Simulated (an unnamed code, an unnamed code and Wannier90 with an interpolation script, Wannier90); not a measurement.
**G0W0 band structure of CaF2 (Fluorite)**

G0W0 gives levels on a mesh alone; what do the bands of CaF2 (Fluorite) look like between the points?

Method: LDA, Wannier functions and G0W0, plane waves, PAW, in the unnamed code.

## Step 1: The structure

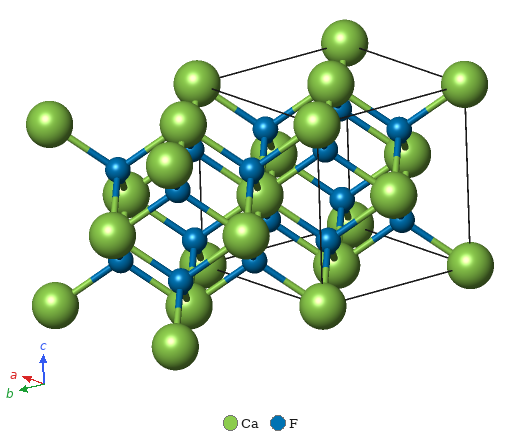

Start, viewed from a free direction; calcium green, fluorine blue. 1×2×1 cells are drawn. This picture shows the conventional cell, with its axes. Some periodic images of atoms are drawn too.

The cell and positions come from the Crystallography Open Database and are kept as given unless a step says otherwise. The default PAW set here is soft_2. Its files were made with PBE.

## Step 2: LDA bands

Levels along a band path, at the cheap level, show where the edges lie and whether the meshes to come will hold them.

This step: DFT, LDA, plane waves, PAW.

input.yaml reads:

```yaml
crystal:
  lattice:
    - [0.0, 2.731, 2.731]
    - [2.731, 0.0, 2.731]
    - [2.731, 2.731, 0.0]
  atoms:
    - { symbol: Ca, position: [0.0, 0.0, 0.0] }
    - { symbol: F, position: [0.25, 0.25, 0.25] }
    - { symbol: F, position: [0.75, 0.75, 0.75] }
kpoints:
  mp_grid: { grid: [8, 8, 8] }
  band_path:
    path:
      - [[0.0, 0.0, 0.0], [0.5, 0.0, 0.5], [0.625, 0.25, 0.625]]
      - [[0.375, 0.375, 0.75], [0.0, 0.0, 0.0], [0.5, 0.5, 0.5], [0.5, 0.25, 0.75], [0.5, 0.0, 0.5]]
    npoints: 10
hamiltonian:
  xc: lda
scf:
  occupations: { method: fermi_dirac, width: 0.02 }
  n_extra_bands: 30
output:
  eigenvalues: true
  fatbands: true
  write_density: true
  write_potential: true
  elf: true
  volumetric_format: npy
```

The run is started by

```bash
> dft run input.yaml --threads 12 --pin off --max-ram 22118MiB --backend cpu --events-out ev --progress --plain --runs-dir out
```

Numbers of over 12 decimals in the logs are rounded to 6 here.

Output:

```text
scf.n_extra_bands = 30 over 12 filled bands (N_el = 24.0): the run solves 42 bands
Engine: dft, aarch64-unknown-linux-gnu
Pseudopotentials: kind: paw
Pseudopotential: Ca, paw, valence charge 10, recommended cutoff 420 eV (normal), Ca.paw
Pseudopotential: F, paw, valence charge 7, recommended cutoff 420 eV (normal), F.paw
Functional definition: SPW92
  exchange = slater_x
  correlation = pw_c
Crystal: 3 atoms, lattice volume = 40.738 Å³
Basis set: ecut = 420 eV, 821 PW (Γ)
Bands: 42, of which v1, the nominal top of the filled ones, is band 12 counted from 1 (11 counted from 0)
Symmetry: 48 space group operations
Space group: Fm-3m (ITA 225), of the structure as read, at distance tolerance 3.4e-5 Å
k-points: 29 of 512
Non-local potential: Ca, projectors of the file, l = 0: 3, l = 1: 2, l = 2: 2
Non-local potential: F, projectors of the file, l = 0: 2, l = 1: 2, l = 2: 1
PAW form: soft (Blöchl's): semilocal exchange-correlation on the pseudo side does not see the compensation charge
PAW frozen core: Ca, regenerated for the run's functional, and the local potential with it (the file was generated under x = pbe(κ = 0.804, μ = 0.219515), c = pbe(β = 0.066725))
PAW frozen core: F, regenerated for the run's functional, and the local potential with it (the file was generated under x = pbe(κ = 0.804, μ = 0.219515), c = pbe(β = 0.066725))
PAW one-centre angular grid: Ca, 110 points (default); XC on 64 Gauss nodes
PAW one-centre angular grid: F, 110 points (default); XC on 64 Gauss nodes
Initial density: superposition of atomic densities (neutral atoms: chi_scale 0, normalization atom), corrected by the library's trained network
Initial wavefunctions: pseudopotential atomic-orbital guess
Functional: x = slater, c = lda
SCF iter   1: F=—  HF=-3366.626154 eV  |F-HF|=—  |Δ(HF+E_count)|=         —  Δρ=1.94e-2  dr2=1.10e-1  ethr=1.77e-3  ⟨swp⟩=5.8  Hψ=5735  notcnv=0  defer=408
preconditioner: auto → none  [insulator: Δε(μ)=6.639 eV  Ē_g=34.862 eV  σ=0.020 eV  W_gap=1.00  n_scr=14 (ndim 8)  ℏωp=27.3 eV  f_vac=0.118  D(μ)=0.00/eV (n_scr^D=0)  ε∞_Penn≈1.6]
SCF iter   2: F=—  HF=-3366.599330 eV  |F-HF|=—  |Δ(HF+E_count)|=   2.68e-2  Δρ=1.07e-2  dr2=2.28e-2  ethr=4.59e-4  ⟨swp⟩=2.9  Hψ=1964  notcnv=0  defer=658
SCF iter   3: F=—  HF=-3366.592145 eV  |F-HF|=—  |Δ(HF+E_count)|=   7.19e-3  Δρ=1.97e-3  dr2=8.16e-4  ethr=9.51e-5  ⟨swp⟩=2.0  Hψ=968  notcnv=0  defer=661
SCF iter   4: F=—  HF=-3366.591884 eV  |F-HF|=—  |Δ(HF+E_count)|=   2.61e-4  Δρ=4.55e-4  dr2=2.35e-5  ethr=3.40e-6  ⟨swp⟩=2.9  Hψ=930  notcnv=0  defer=661
SCF iter   5: F=—  HF=-3366.591874 eV  |F-HF|=—  |Δ(HF+E_count)|=   9.36e-6  Δρ=3.44e-5  dr2=1.78e-7  ethr=9.80e-8  ⟨swp⟩=2.4  Hψ=797  notcnv=0  defer=661
SCF iter   6: F=-3366.591874 eV  HF=-3366.591874 eV  |F-HF|=4.09e-9  |Δ(HF+E_count)|=   1.99e-8  Δρ=3.82e-6  dr2=4.84e-9  ethr=4.17e-10  ⟨swp⟩=8.3  Hψ=6611  notcnv=0
SCF 1 converged in 6 iterations: F = -3366.591874 eV  dr2 = 4.84e-9
[...]
NSCF: frozen V_eff on 62 k-points
SCF converged after 6 iterations
Free energy (F): -3366.591874 eV
Harris-Foulkes:  -3366.591874 eV  (|F-HF|=4.09e-9)
Internal energy: -3366.591874 eV  (E = F + TS)
E sigma→0 (E₀):  -3366.591874 eV
Fermi energy:    6.369028 eV
--- Per-component energies (eV) ---
  E_band       = -193.090724
  E_kinetic    = 688.887742
  E_local      = -1787.314542  (includes V_loc(G=0)·N_el)
  E_nonlocal   = 218.034251
  E_hartree    = 630.499507
  E_xc         = -292.600238
  E_vxc        = -373.774044  (∫ρ·V_xc dr)
  E_paw        = -1191.221923  (= ΣΔE_a)
  E_vpaw       = -199.925255  (= ΣTr[D̂ρ^β])
  E_aug_tail   = 0.004021  (compensation charges beyond the density's cutoff)
  E_ewald      = -1633.390363
  E_core_change = 0.509669  (= ΣΔE_core)
  E_smearing   = -0.000000  (= −TS)
  E_closure    = -0.000000  (closes the sum)
  Σ components = -3366.591874   (vs F -3366.591874, Δ=0.00e0)
--- Band table (eV; the first three rows and the last of 29) ---
  k-point 0: bands = [... 8 lower, 0.7286, 2.6314, 2.6314, 2.6314, 9.8157, 11.9369, 11.9369, 14.0858, ... 26 higher]
  k-point 1: bands = [... 8 lower, 0.8607, 2.4405, 2.5569, 2.5569, 10.2203, 11.9698, 11.9698, 13.9332, ... 26 higher]
  k-point 2: bands = [... 8 lower, 1.1702, 2.0463, 2.3696, 2.3696, 11.1386, 12.0487, 12.0487, 13.6742, ... 26 higher]
  k-point 28: bands = [... 8 lower, 1.8264, 1.8264, 2.6045, 2.7986, 11.1072, 12.5447, 12.7423, 12.7423, ... 26 higher]
```

It took 0.8 s on 12 threads of Arm Neoverse V2, shared host; peak memory 0.39 GiB.

This step gave:

```yaml
filled_bands: 12
gap: 6.925 eV
valence_top_at: X
conduction_bottom_at: Γ
least_direct_gap: 7.184 eV
```

The gap is indirect, with the least direct gap 0.26 eV higher.

The electronic bands at the labelled points (eV, zero at the top of the highest nominally filled band):

| point | band 9 | band 10 | band 11 | band 12 | band 13 | band 14 | band 15 | band 16 |
| --- | --- | --- | --- | --- | --- | --- | --- | --- |
| Γ | -2.16 | -0.26 | -0.26 | -0.26 | 6.93 | 9.05 | 9.05 | 11.20 |
| X | -1.68 | -0.37 | -0.37 | 0.00 | 7.88 | 9.44 | 10.02 | 10.83 |
| U | -1.54 | -0.66 | -0.45 | -0.10 | 8.15 | 9.62 | 9.72 | 10.27 |
| jump to K | -1.54 | -0.66 | -0.45 | -0.10 | 8.15 | 9.62 | 9.72 | 10.27 |
| Γ | -2.16 | -0.26 | -0.26 | -0.26 | 6.93 | 9.05 | 9.05 | 11.20 |
| L | -1.33 | -1.27 | -0.85 | -0.85 | 9.27 | 9.27 | 9.66 | 10.32 |
| W | -1.06 | -1.06 | -0.29 | -0.09 | 8.22 | 9.65 | 9.85 | 9.85 |
| X | -1.68 | -0.37 | -0.37 | 0.00 | 7.88 | 9.44 | 10.02 | 10.83 |

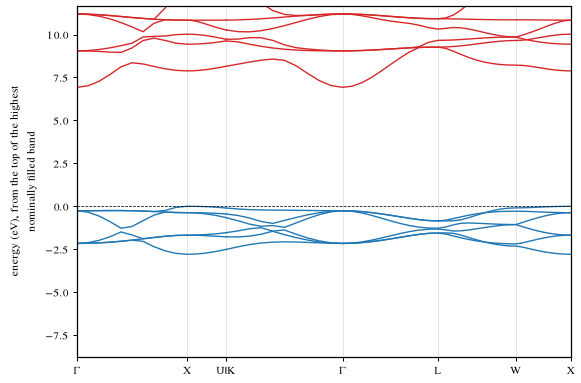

Electronic bands along the path; lines of filled and empty bands in two colours.

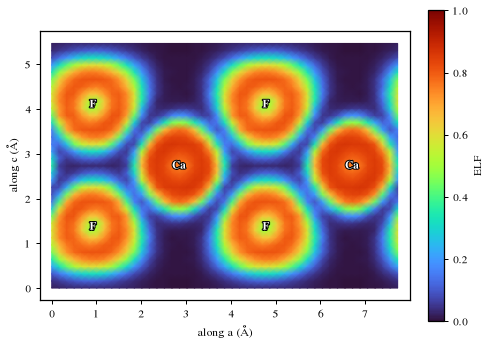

ELF in the ac plane of a cell with a along [110], b along [-110] and c along [001] of the cube at fractional y = 0.000, with atoms of Ca and F within 0.2 Å of it. It is the smooth field of the valence electrons, not physical close to the nuclei. The map starts off the cell's origin, so that atoms lie inside it.

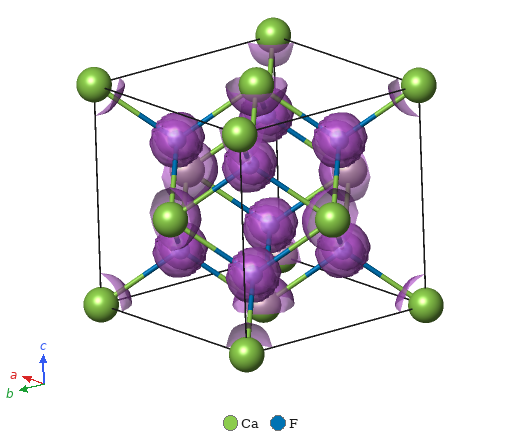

Surface of ELF = 0.79.

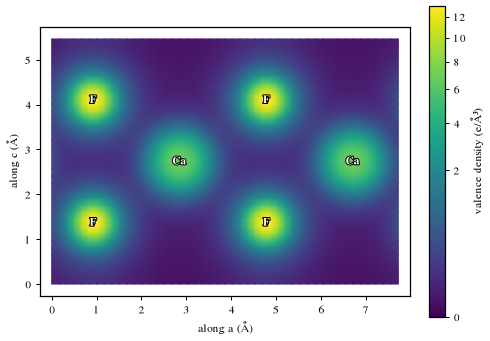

Valence density in the ac plane of a cell with a along [110], b along [-110] and c along [001] of the cube at fractional y = 0.000, with atoms of Ca and F within 0.2 Å of it. It is the smooth field of the valence electrons, not physical close to the nuclei. The map starts off the cell's origin, so that atoms lie inside it. The colour scale is stretched toward low values.

## Step 3: Overlaps and projections on 16×16×16

This step: overlaps and projections of LDA states for Wannier90, plane waves, PAW.

input.yaml, the sections that differ from step 2:

```yaml
kpoints:
  mp_grid: { grid: [8, 8, 8] }
scf:
  occupations: { method: fixed }
  n_extra_bands: 30
output:
  wannier:
    kmesh: [16, 16, 16]
    projections: [{ species: Ca, l: s, shell: 4 }, { species: F, l: p, shell: 2 }]
    minimise: false
    seedname: w
    disentanglement: { window: [-0.05, 19.81], frozen_window: [-0.05, 10.32] }
# crystal, hamiltonian: as in step 2
```

Output:

```text
[...]
Crystal: 3 atoms, lattice volume = 40.738 Å³
Basis set: ecut = 420 eV, 821 PW (Γ)
Bands: 42, of which v1, the nominal top of the filled ones, is band 12 counted from 1 (11 counted from 0)
Symmetry: 48 space group operations
[...]
k-points: 29 of 512
[...]
--- Band table (eV; the first three rows and the last of 29) ---
  k-point 0: bands = [... 8 lower, 0.7286, 2.6314, 2.6314, 2.6314, 9.8157, 11.9369, 11.9369, 14.0858, ... 26 higher]
  k-point 1: bands = [... 8 lower, 0.8607, 2.4405, 2.5568, 2.5568, 10.2203, 11.9698, 11.9698, 13.9332, ... 26 higher]
  k-point 2: bands = [... 8 lower, 1.1702, 2.0463, 2.3696, 2.3696, 11.1386, 12.0487, 12.0487, 13.6742, ... 26 higher]
  k-point 28: bands = [... 8 lower, 1.8264, 1.8264, 2.6045, 2.7986, 11.1072, 12.5447, 12.7423, 12.7423, ... 26 higher]
[key lines of the parts left out:]
SCF converged after 6 iterations
Free energy (F): -3366.591874 eV
Fermi energy:    2.890495 eV
```

The job ended after 12 s (12 threads; peak memory 3 GiB).

[end of part 1 of 3]

[Paths, hosts, dates, memory and timing lines, banners, echoed tables and standing remarks are left out of the program output.]

[Logs are printed without paths, hosts, clocks, repeated set-up lines and the standing remarks that a program may print on its own settings, such as how far it seeks lower states.]

[Runs of the session that timed out or met a known fault of the program may be left out.]

[Hosts, paths, dates, database ids (printed as entryN), source tags and the programs' standing remarks are cut or masked in the printed files.]
